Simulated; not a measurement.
**Mo2Rh: 7 runs along one coordinate**

System: Mo2Rh (3 atoms in the cell).
Method: Kohn-Sham DFT of a periodic cell, PBEsol, all-electron LAPW, scalar-relativistic, no spin polarisation.

The 7 runs differ only in the geometry, by an even scaling of the cell at fixed fractional positions. The structure derives from a Materials Project entry.

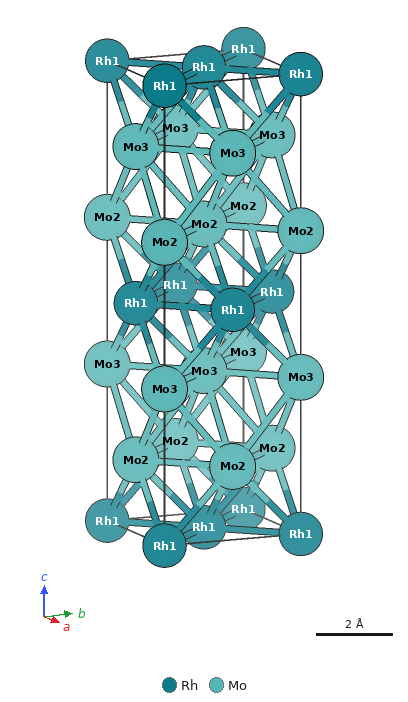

Figure 1. The structure of run 4 (ball-and-stick view of the cell 4 times as large as that of the calculation, set on its symmetry axes, seen slightly off an axis; atoms are numbered from 1 in the order of the input).

## Input of run 4
```yaml
crystal:
  lattice:
    - [0.0, 1.973752, 6.208803]
    - [1.875332, 0.0, 6.208803]
    - [1.875332, 1.973752, 0.0]
  atoms:
    - { symbol: Rh, position: [0.0, 0.0, 0.0] }
    - { symbol: Mo, position: [0.659421, 0.659421, 0.340579] }
    - { symbol: Mo, position: [0.340579, 0.340579, 0.659421] }
kpoints:
  mp_grid: { grid: [10, 10, 10] }
scf:
  occupations: { method: fermi_dirac, width: 0.05 }
hamiltonian:
  xc: pbesol
  pseudopotentials: { kind: all_electron, lapw: { basis_error: 0.001 } }
output:
  forces: true
  stress: true
  eigenvalues: true
```

Command:
```bash
dft run input.yaml --threads 2 --pin off --max-ram 8192MiB --backend cpu --events-out ev --progress --plain --runs-dir out
```

Lattice vectors (Å) and fractional positions of run 4:
```
   0.000000    1.973752    6.208803
   1.875332    0.000000    6.208803
   1.875332    1.973752    0.000000
Rh  0.000000  0.000000  0.000000
Mo  0.659421  0.659421  0.340579
Mo  0.340579  0.340579  0.659421
```

Run 6 differs from it as follows:
```diff
-    - [0.0, 1.973752, 6.208803]
-    - [1.875332, 0.0, 6.208803]
-    - [1.875332, 1.973752, 0.0]
+    - [0.0, 1.9997253996, 6.2905071459]
+    - [1.9000102511, 0.0, 6.2905071459]
+    - [1.9000102511, 1.9997253996, 0.0]
```

## Results, with one run withheld

| run | volume per atom (Å³) | free energy per atom, from the lowest run given (meV) | pressure (GPa) |
| --- | --- | --- | --- |
| 1 | 14.402 | 5.48 | 6.09 |
| 2 | 14.708 | 0.00 | −0.24 |
| 3 | 15.015 | 5.98 | −5.90 |
| 4 | 15.321 | 22.16 | −10.93 |
| 5 | 15.627 | 47.44 | −15.41 |
| 6 | 15.934 | ? | ? |
| 7 | 16.240 | 121.37 | −22.95 |

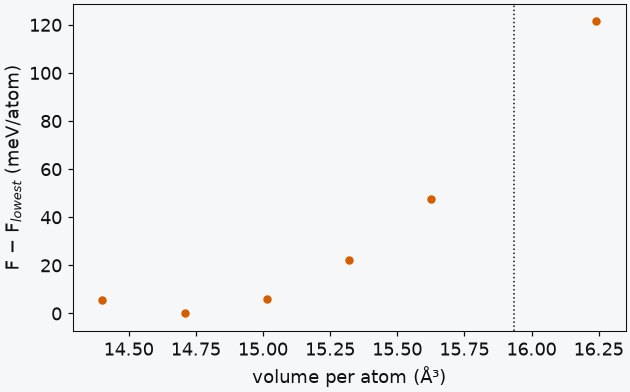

Figure 2. Free energy per atom of the runs given; the dotted line marks run 6.

Estimate the energy of run 6 from the others.

A cubic polynomial in V^(−2/3) (the Birch–Murnaghan form), fitted to the 6 runs given, misses them by at most 0.01 meV per atom. With x = V^(−2/3) − 0.16298 Å⁻², it reads F = 14.541 − 7855.1 x + 1.0517e+06 x² + 2.0359e+06 x³ (meV per atom). At run 6 it gives 80.86 meV per atom, and the run itself gives 80.80. The slope of the fit gives a pressure −dF/dV of −19.41 GPa there, and the run prints −19.40 GPa. The fit has its minimum at 14.696 Å³ per atom, where V d²F/dV² gives 289 GPa. Cell shape and fractional positions are held, so this is the stiffness under even scaling; the relaxed bulk modulus wasn't computed.

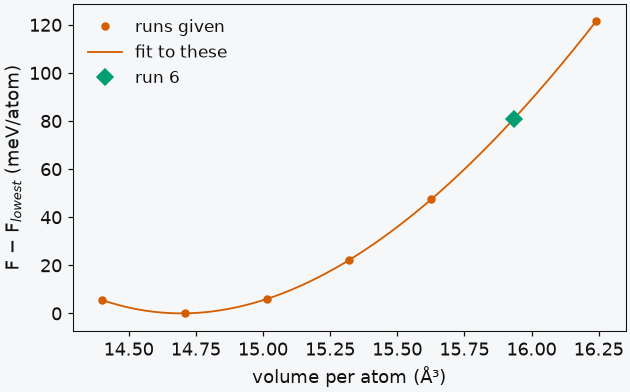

Figure 3. The fit and the withheld run.

## Output, shortened to warnings, some set-up lines, iterations and results (run 6)
```
Basis set: ecut = 261.6255782481697 eV, 457 PW (Γ), FFT grids on a1−a2, a2, a3, exchange–correlation at level 2
Symmetry: 8 space group operations
k-points: 171 of 1000
Initial density: superposition of atomic densities (chi_scale 0.1, normalization cell, long waves kept (reshape's long-wave potential 0.05 eV rms))
[...]
SCF iter   1: F=—  HF=-350363.834711 eV  |F-HF|=—  |Δ(HF+E_count)|=         —  Δρ=5.27e-2  dr2=9.65e-1  ethr=1.11e-3  ⟨swp⟩=2.2  Hψ=55900  notcnv=0
SCF iter   2: F=—  HF=-350361.901845 eV  |F-HF|=—  |Δ(HF+E_count)|=    1.93e0  Δρ=2.73e-2  dr2=8.27e-1  ethr=1.11e-3  ⟨swp⟩=2.2  Hψ=27568  notcnv=0  defer=1
SCF iter   3: F=—  HF=-350362.082974 eV  |F-HF|=—  |Δ(HF+E_count)|=   1.81e-1  Δρ=3.47e-2  dr2=2.32e0  ethr=9.50e-4  ⟨swp⟩=2.1  Hψ=24636  notcnv=0  recentre
SCF iter   4: F=—  HF=-350361.751361 eV  |F-HF|=—  |Δ(HF+E_count)|=   3.32e-1  Δρ=1.40e-2  dr2=1.31e-1  ethr=9.50e-4  ⟨swp⟩=2.0  Hψ=24427  notcnv=0
SCF iter   5: F=—  HF=-350361.734483 eV  |F-HF|=—  |Δ(HF+E_count)|=         —  Δρ=4.66e-3  dr2=1.33e-2  ethr=1.50e-4  ⟨swp⟩=2.0  Hψ=26648  notcnv=0
SCF iter   6: F=—  HF=-350361.736280 eV  |F-HF|=—  |Δ(HF+E_count)|=   1.80e-3  Δρ=1.58e-3  dr2=2.62e-3  ethr=1.53e-5  ⟨swp⟩=2.0  Hψ=26674  notcnv=0
SCF iter   7: F=—  HF=-350361.736479 eV  |F-HF|=—  |Δ(HF+E_count)|=   2.00e-4  Δρ=1.31e-3  dr2=3.80e-3  ethr=3.01e-6  ⟨swp⟩=2.0  Hψ=26674  notcnv=0  recentre
SCF iter   8: F=—  HF=-350361.736108 eV  |F-HF|=—  |Δ(HF+E_count)|=   3.71e-4  Δρ=5.16e-4  dr2=6.55e-4  ethr=3.01e-6  ⟨swp⟩=2.0  Hψ=26631  notcnv=0
SCF iter   9: F=—  HF=-350361.736047 eV  |F-HF|=—  |Δ(HF+E_count)|=   6.11e-5  Δρ=1.13e-4  dr2=3.48e-5  ethr=4.00e-8  ⟨swp⟩=2.0  Hψ=45143  notcnv=0
SCF iter  10: F=—  HF=-350361.736044 eV  |F-HF|=—  |Δ(HF+E_count)|=   3.49e-6  Δρ=4.17e-5  dr2=1.52e-6  ethr=4.00e-8  ⟨swp⟩=2.0  Hψ=26675  notcnv=0
SCF iter  11: F=—  HF=-350361.736043 eV  |F-HF|=—  |Δ(HF+E_count)|=   2.86e-7  Δρ=1.38e-5  dr2=1.54e-7  ethr=1.75e-9  ⟨swp⟩=2.0  Hψ=26675  notcnv=0
SCF iter  12: F=-350361.736043 eV  HF=-350361.736043 eV  |F-HF|=5.15e-8  |Δ(HF+E_count)|=   3.55e-9  Δρ=4.69e-6  dr2=2.91e-8  ethr=1.77e-10  ⟨swp⟩=2.0  Hψ=26675  notcnv=0
SCF 1 converged in 12 iterations: F = -350361.736043 eV  dr2 = 2.91e-8
SCF converged after 12 iterations
Free energy (F): -350361.736043 eV
Harris-Foulkes:  -350361.736043 eV  (|F-HF|=5.15e-8)
Internal energy: -350361.723900 eV  (E = F + TS)
E sigma→0 (E₀):  -350361.729971 eV
Entropy (-TS):   -0.012144 eV (-4.048 meV/atom)
Fermi energy:    21.847396 eV
--- Per-component energies (eV) ---
  E_band       = -11080.958306
  E_kinetic    = 363740.958632
  E_xc         = -10335.671058
  E_electrostatic = -703767.011473  (all electrons and nuclei)
  E_smearing   = -0.012144  (= −TS)
  E_closure    = 0.000000  (closes the sum)
  E_atoms      = -350330.133626  (free atoms, spherical and without spin; not in F)
  Σ components = -350361.736043   (vs F -350361.736043, Δ=0.00e0)
  Basis errors (estimates in eV, not in F): energy 1.8e-4 per atom: plane waves 1.4e-4 (7.3e-5 summed), levels above the bands 2.6e-96, relativity 2.5e-8, radial functions 4.1e-5, core shells 1.5e-7; eigenvalues (radial functions only) 1.3e-6; not estimated: angular momenta, meshes, grids; target …
--- Forces (eV/Å), atoms counted from 1 ---
  atom   1  Rh    -0.00000000     0.00000000     0.00000000
  atom   2  Mo    -0.00000000     0.00000000    -0.31921489
  atom   3  Mo     0.00000000    -0.00000000     0.31921489
  max |Σ_I F_I| component: 2.37e-30 eV/Å
--- Stress (GPa, compression-positive) ---
      -18.899470       0.000000       0.000000
        0.000000     -20.180272       0.000000
        0.000000       0.000000     -19.130673
  P = ⅓ Tr σ = -19.4035 GPa (-194.035 kbar)
```

Run times: 7 timed runs behind this (PBEsol single point; inputs of 3 atoms) took 76 to 82 s of wall time each (median 77 s), on 2 threads of Arm Neoverse V2. The hosts were shared, so the times are rough. The program was a development build.
